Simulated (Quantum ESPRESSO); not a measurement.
**PbSe (Fm-3m): thermal conductivity from displaced supercells**

Aim: the lattice thermal conductivity of PbSe, from forces on displaced supercells.

Experimental results on record:
- thermal conductivity 2 W/m/K near room temperature (given in “Combining the AFLOW GIBBS and Elastic Libraries to efficiently and robustly screen thermo-mechanical properties of solids”, 2017, arXiv:1611.05714)
- thermal conductivity 2 W/m/K near room temperature (given in “Predicting the lattice thermal conductivity of solids by solving the Boltzmann transport equation: AFLOW - AAPL an automated, accurate and efficient framework”, 2017, arXiv:1611.05481)

Method: DFT LDA, scalar-relativistic, plane waves, GBRV ultrasoft pseudopotentials, in Quantum ESPRESSO 7.5.

## (1) Set-up

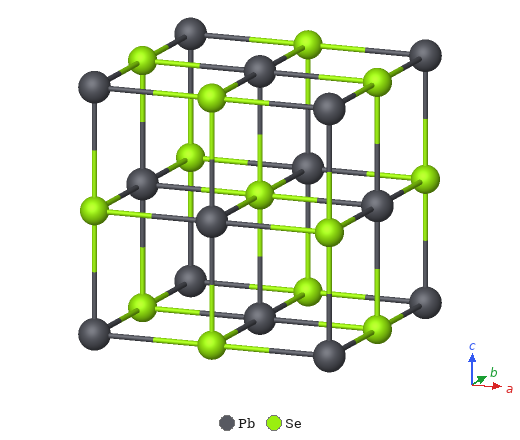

Start, viewed slightly off an axis; lead dark grey, selenium green. This picture shows the conventional cell, with its axes. Some periodic images of atoms are drawn too.

## (2) A first coarse run

Before spending time, one coarse run tells the gap and the pressure of the starting cell.

File probe.in:

```
&control
   calculation = 'scf'
   prefix = 'x'
   outdir = './tmp'
   pseudo_dir = './pseudo'
   tprnfor = .true.
   tstress = .true.
   verbosity = 'high'
/
&system
   ibrav = 0
   nat = 2
   ntyp = 2
   ecutwfc = 40.0
   ecutrho = 240.0
   occupations = 'smearing'
   smearing = 'gaussian'
   degauss = 0.01
/
&electrons
   conv_thr = 1.0d-07
   mixing_beta = 0.7
   electron_maxstep = 100
/
ATOMIC_SPECIES
 Pb    207.2000  Pb.upf
 Se     78.9710  Se.upf
CELL_PARAMETERS angstrom
     0.000000000    3.060650000    3.060650000
     3.060650000    0.000000000    3.060650000
     3.060650000    3.060650000    0.000000000
ATOMIC_POSITIONS crystal
 Pb     0.000000000   0.000000000   0.000000000
 Se     0.500000000   0.500000000   0.500000000
K_POINTS automatic
 6 6 6 0 0 0
```

Run with:

```console
OMP_NUM_THREADS=1 mpirun -n 8 pw.x -nk 8 -in probe.in > probe.out
```

Log:

```text
Program PWSCF v.7.5

     This program is part of the open-source Quantum ESPRESSO suite
     for quantum simulation of materials; please cite
         "P. Giannozzi et al., J. Phys.:Condens. Matter 21 395502 (2009);
         "P. Giannozzi et al., J. Phys.:Condens. Matter 29 465901 (2017);
         "P. Giannozzi et al., J. Chem. Phys. 152 154105 (2020);
     in publications or presentations arising from this work. More details at

     Message from routine setup:
     using ibrav=0 with symmetry is DISCOURAGED, use correct ibrav instead

     G-vector sticks info
     --------------------
     sticks:   dense  smooth     PW     G-vecs:    dense   smooth      PW
     Sum        1111     745    223                24309    13323    2229

     Using Slab Decomposition

     bravais-lattice index     =            0
     lattice parameter (alat)  =       8.1795  a.u.
     unit-cell volume          =     386.9614 (a.u.)^3
     number of atoms/cell      =            2
     number of atomic types    =            2
     number of electrons       =        20.00
     number of Kohn-Sham states=           14
     kinetic-energy cutoff     =      40.0000  Ry
     charge density cutoff     =     240.0000  Ry
     scf convergence threshold =      1.0E-07
     mixing beta               =       0.7000
     number of iterations used =            8  plain     mixing
     Exchange-correlation= SLA  PZ   NOGX NOGC
                           (   1   1   0   0   0   0   0)

     celldm(1)=   8.179515  celldm(2)=   0.000000  celldm(3)=   0.000000
     celldm(4)=   0.000000  celldm(5)=   0.000000  celldm(6)=   0.000000

     crystal axes: (cart. coord. in units of alat)
               a(1) = (   0.000000   0.707107   0.707107 )
               a(2) = (   0.707107   0.000000   0.707107 )
               a(3) = (   0.707107   0.707107   0.000000 )

     reciprocal axes: (cart. coord. in units 2 pi/alat)
               b(1) = ( -0.707107  0.707107  0.707107 )
               b(2) = (  0.707107 -0.707107  0.707107 )
               b(3) = (  0.707107  0.707107 -0.707107 )

     PseudoPot. # 1 for Pb read from file:
     ./pseudo/Pb.upf
     Pseudo is Ultrasoft + core correction, Zval = 14.0
     Using radial grid of  899 points,  6 beta functions with:
                l(1) =   0
                l(2) =   0
                l(3) =   1
                l(4) =   1
                l(5) =   2
                l(6) =   2
     Q(r) pseudized with  6 coefficients,  rinner =    1.000   1.000   1.000
                                                       1.000   1.000

     PseudoPot. # 2 for Se read from file:
     ./pseudo/Se.upf
     Pseudo is Ultrasoft + core correction, Zval =  6.0
     Using radial grid of  877 points,  6 beta functions with:
                l(1) =   0
                l(2) =   0
                l(3) =   1
                l(4) =   1
                l(5) =   2
                l(6) =   2
     Q(r) pseudized with  8 coefficients,  rinner =    1.300   1.300   1.300
                                                       1.300   1.300

     atomic species   valence    mass     pseudopotential
     Pb               14.00   207.20000     Pb( 1.00)
     Se                6.00    78.97100     Se( 1.00)

     48 Sym. Ops., with inversion, found

                                    s                        frac. trans.

      isym =  1     identity

 cryst.   s( 1) = (     1          0          0      )
                  (     0          1          0      )
                  (     0          0          1      )

 cart.    s( 1) = (  1.0000000 -0.0000000  0.0000000 )
                  ( -0.0000000  1.0000000  0.0000000 )
                  ( -0.0000000  0.0000000  1.0000000 )

      isym =  2     180 deg rotation - cart. axis [0,0,1]

 cryst.   s( 2) = (     0          1         -1      )
                  (     1          0         -1      )
                  (     0          0         -1      )

 cart.    s( 2) = ( -1.0000000  0.0000000  0.0000000 )
                  (  0.0000000 -1.0000000  0.0000000 )
                  (  0.0000000 -0.0000000  1.0000000 )

      isym =  3     180 deg rotation - cart. axis [0,1,0]

 cryst.   s( 3) = (     0         -1          1      )
                  (     0         -1          0      )
                  (     1         -1          0      )

 cart.    s( 3) = ( -1.0000000 -0.0000000 -0.0000000 )
                  (  0.0000000  1.0000000 -0.0000000 )
                  (  0.0000000  0.0000000 -1.0000000 )

      isym =  4     180 deg rotation - cart. axis [1,0,0]

 cryst.   s( 4) = (    -1          0          0      )
                  (    -1          0          1      )
                  (    -1          1          0      )

 cart.    s( 4) = (  1.0000000  0.0000000 -0.0000000 )
                  ( -0.0000000 -1.0000000 -0.0000000 )
                  ( -0.0000000 -0.0000000 -1.0000000 )

      isym =  5     180 deg rotation - cart. axis [1,1,0]

 cryst.   s( 5) = (    -1          0          1      )
[...]
cart.    s( 5) = ( -0.0000000  1.0000000 -0.0000000 )
[...]
isym =  6     180 deg rotation - cart. axis [1,-1,0]

 cryst.   s( 6) = (     0         -1          0      )
[...]
cart.    s( 6) = (  0.0000000 -1.0000000 -0.0000000 )
[...]
isym =  7      90 deg rotation - cart. axis [0,0,-1]

 cryst.   s( 7) = (     0          1          0      )
[...]
cart.    s( 7) = (  0.0000000  1.0000000  0.0000000 )
[...]
isym =  8      90 deg rotation - cart. axis [0,0,1]

 cryst.   s( 8) = (     1          0         -1      )
[...]
cart.    s( 8) = ( -0.0000000 -1.0000000  0.0000000 )
[...]
isym =  9     180 deg rotation - cart. axis [1,0,1]

 cryst.   s( 9) = (    -1          1          0      )
[...]
cart.    s( 9) = (  0.0000000  0.0000000  1.0000000 )
[...]
isym = 10     180 deg rotation - cart. axis [-1,0,1]

 cryst.   s(10) = (     0          0         -1      )
[...]
cart.    s(10) = ( -0.0000000  0.0000000 -1.0000000 )
[...]
isym = 11      90 deg rotation - cart. axis [0,1,0]

 cryst.   s(11) = (     0          0          1      )
[...]
cart.    s(11) = ( -0.0000000 -0.0000000  1.0000000 )
[...]
isym = 12      90 deg rotation - cart. axis [0,-1,0]

 cryst.   s(12) = (     1         -1          0      )
[...]
5.5961   7.0141   9.7416  12.3096  12.3096  12.9892

     occupation numbers
     1.0000   1.0000   1.0000   1.0000   1.0000   1.0000   1.0000   1.0000
     1.0000   1.0000   0.0000   0.0000   0.0000   0.0000

          k = 0.3536 0.1179-0.1179 (  1651 PWs)   bands (ev):

    -8.9272  -8.8879  -8.8866  -8.8635  -8.8566  -5.0912  -0.0230   5.4574
     5.4814   6.4586   9.7442  11.4171  11.6344  13.3152

     occupation numbers
     1.0000   1.0000   1.0000   1.0000   1.0000   1.0000   1.0000   1.0000
     1.0000   1.0000   0.0000   0.0000   0.0000   0.0000

          k =-0.2357-0.4714 0.4714 (  1653 PWs)   bands (ev):

    -8.9345  -8.8979  -8.8791  -8.8590  -8.8485  -4.6449  -0.7815   5.0554
     5.7439   6.3868   9.5776  10.5161  11.2190  14.7477

     occupation numbers
     1.0000   1.0000   1.0000   1.0000   1.0000   1.0000   1.0000   1.0000
     1.0000   1.0000   0.0000   0.0000   0.0000   0.0000

          k =-0.1179-0.3536 0.3536 (  1644 PWs)   bands (ev):

    -8.9212  -8.9028  -8.8763  -8.8587  -8.8574  -4.7655  -0.6556   4.7405
     6.2894   7.1386   8.8985   9.8059  11.7164  15.1910

     occupation numbers
     1.0000   1.0000   1.0000   1.0000   1.0000   1.0000   1.0000   1.0000
     1.0000   1.0000   0.0000   0.0000   0.0000   0.0000

          k = 0.0000-0.2357 0.2357 (  1646 PWs)   bands (ev):

[...]
occupation numbers
[...]
k = 0.4714 0.0000-0.0000 (  1668 PWs)   bands (ev):

[...]
occupation numbers
[...]
k =-0.1179-0.5893 0.5893 (  1662 PWs)   bands (ev):

[...]
occupation numbers
[...]
k =-0.0000-0.4714 0.4714 (  1668 PWs)   bands (ev):

[...]
occupation numbers
[...]
k =-0.7071 0.0000 0.0000 (  1660 PWs)   bands (ev):

    -9.0185  -8.9032  -8.8656  -8.8382  -8.8382  -4.3556   0.3294   2.8333
[...]
occupation numbers
     1.0000   1.0000   1.0000   1.0000   1.0000   1.0000   1.0000   1.0000
[...]
k =-0.2357-0.4714 0.7071 (  1657 PWs)   bands (ev):

    -8.9529  -8.8879  -8.8848  -8.8560  -8.8507  -4.6774  -0.3427   4.3847
[...]
occupation numbers
     1.0000   1.0000   1.0000   1.0000   1.0000   1.0000   1.0000   1.0000
     1.0000   1.0000   0.0000   0.0000   0.0000   0.0000

          k =-0.1179-0.3536 0.5893 (  1652 PWs)   bands (ev):

    -8.9625  -8.8915  -8.8715  -8.8678  -8.8440  -4.4323  -0.5341   4.0490
     4.2593   7.0282   9.3657  12.0511  12.4337  15.1863

     occupation numbers
     1.0000   1.0000   1.0000   1.0000   1.0000   1.0000   1.0000   1.0000
     1.0000   1.0000   0.0000   0.0000   0.0000   0.0000

          k =-0.7071 0.2357 0.0000 (  1646 PWs)   bands (ev):

    -8.9916  -8.8877  -8.8792  -8.8552  -8.8382  -4.3339  -0.1557   3.1931
     4.0545   6.2010  10.6980  12.1555  13.2403  14.2961

     occupation numbers
     1.0000   1.0000   1.0000   1.0000   1.0000   1.0000   1.0000   1.0000
     1.0000   1.0000   0.0000   0.0000   0.0000   0.0000

     the Fermi energy is     7.9064 ev

!    total energy              =    -207.29383130 Ry
     estimated scf accuracy    <       0.00000002 Ry
     smearing contrib. (-TS)   =      -0.00012945 Ry
     internal energy E=F+TS    =    -207.29370186 Ry

     The total energy is F=E-TS. E is the sum of the following terms:
     one-electron contribution =     -39.78771637 Ry
     hartree contribution      =      32.66012189 Ry
     xc contribution           =     -92.38530367 Ry
     ewald contribution        =    -107.78080371 Ry

     convergence has been achieved in   7 iterations

     negative rho (up, down):  1.519E-02 0.000E+00

     Forces acting on atoms (cartesian axes, Ry/au):

     atom    1 type  1   force =     0.00000000    0.00000000    0.00000000
     atom    2 type  2   force =    -0.00000000    0.00000000    0.00000000
     The non-local contrib.  to forces
     atom    1 type  1   force =    -0.00000000    0.00000000   -0.00000000
     atom    2 type  2   force =    -0.00000000   -0.00000000    0.00000000
     The ionic contribution  to forces
     atom    1 type  1   force =    -0.00000000   -0.00000000   -0.00000000
     atom    2 type  2   force =    -0.00000000    0.00000000   -0.00000000
     The local contribution  to forces
     atom    1 type  1   force =     0.00000000    0.00000000    0.00000000
     atom    2 type  2   force =     0.00000000   -0.00000000    0.00000000
     The core correction contribution to forces
     atom    1 type  1   force =     0.00000000    0.00000000    0.00000000
     atom    2 type  2   force =     0.00000000    0.00000000    0.00000000
     The Hubbard contrib.    to forces
     atom    1 type  1   force =     0.00000000    0.00000000    0.00000000
     atom    2 type  2   force =     0.00000000    0.00000000    0.00000000
     The SCF correction term to forces
     atom    1 type  1   force =     0.00000000   -0.00000000    0.00000000
     atom    2 type  2   force =    -0.00000000    0.00000000    0.00000000

     Total force =     0.000000     Total SCF correction =     0.000000

     Computing stress (Cartesian axis) and pressure

     negative rho (up, down):  1.519E-02 0.000E+00
          total   stress  (Ry/bohr**3)                   (kbar)     P=      -23.12
  -0.00015717   0.00000000   0.00000000          -23.12        0.00        0.00
   0.00000000  -0.00015717   0.00000000            0.00      -23.12        0.00
   0.00000000   0.00000000  -0.00015717            0.00        0.00      -23.12

     kinetic stress (kbar)   8144.31      0.00     -0.00
                               -0.00   8144.31      0.00
                                0.00      0.00   8144.31

     local   stress (kbar)   -223.19     -0.00      0.00
                               -0.00   -223.19      0.00
                                0.00      0.00   -223.19

     nonloc. stress (kbar)   5800.73     -0.00     -0.00
                               -0.00   5800.73     -0.00
                               -0.00     -0.00   5800.73

     hartree stress (kbar)   4138.63     -0.00     -0.00
                               -0.00   4138.63     -0.00
                               -0.00     -0.00   4138.63

     exc-cor stress (kbar)  23567.07      0.00      0.00
                                0.00  23567.07      0.00
                                0.00      0.00  23567.07

     corecor stress (kbar) -27792.88      0.00     -0.00
                                0.00 -27792.88     -0.00
                               -0.00     -0.00 -27792.88

     ewald   stress (kbar) -13657.78      0.00      0.00
                                0.00 -13657.78      0.00
                                0.00      0.00 -13657.78

     hubbard stress (kbar)      0.00      0.00      0.00
                                0.00      0.00      0.00
                                0.00      0.00      0.00

     DFT-D   stress (kbar)      0.00      0.00      0.00
[...]
XDM     stress (kbar)      0.00      0.00      0.00
[...]
dft-nl  stress (kbar)      0.00      0.00      0.00
                                0.00      0.00      0.00
                                0.00      0.00      0.00

     TS-vdW  stress (kbar)      0.00      0.00      0.00
                                0.00      0.00      0.00
                                0.00      0.00      0.00

     MDB     stress (kbar)      0.00      0.00      0.00
                                0.00      0.00      0.00
                                0.00      0.00      0.00

     3D-RISM stress (kbar)      0.00      0.00      0.00
                                0.00      0.00      0.00
                                0.00      0.00      0.00

     Writing all to output data dir ./tmp/x.save/ :
     XML data file, charge density, pseudopotentials, collected wavefunctions

   JOB DONE.
```

Wall time 2.5 s (8 MPI ranks of Arm Neoverse V1, shared host); 19 s of CPU time.

This step gave:

```yaml
volume_per_atom: 28.67 Å³
pressure: -2.312 GPa
gap_on_the_k_mesh: 0.1883 eV
```

The start is under -2.3 GPa at this level and looks like an insulator or semiconductor on this mesh.

[end of part 1 of 4]

[Logs are printed without paths, hosts, clocks, repeated set-up lines and the standing remarks that a program may print on its own settings, such as how far it seeks lower states.]

[Hosts, paths, dates, database ids (printed as entryN), source tags and the programs' standing remarks are cut or masked in the printed files.]

[A step with changed settings may run another functional than the one named; its input shows which.]

[Of the runs on displaced cells, only some may be shown.]
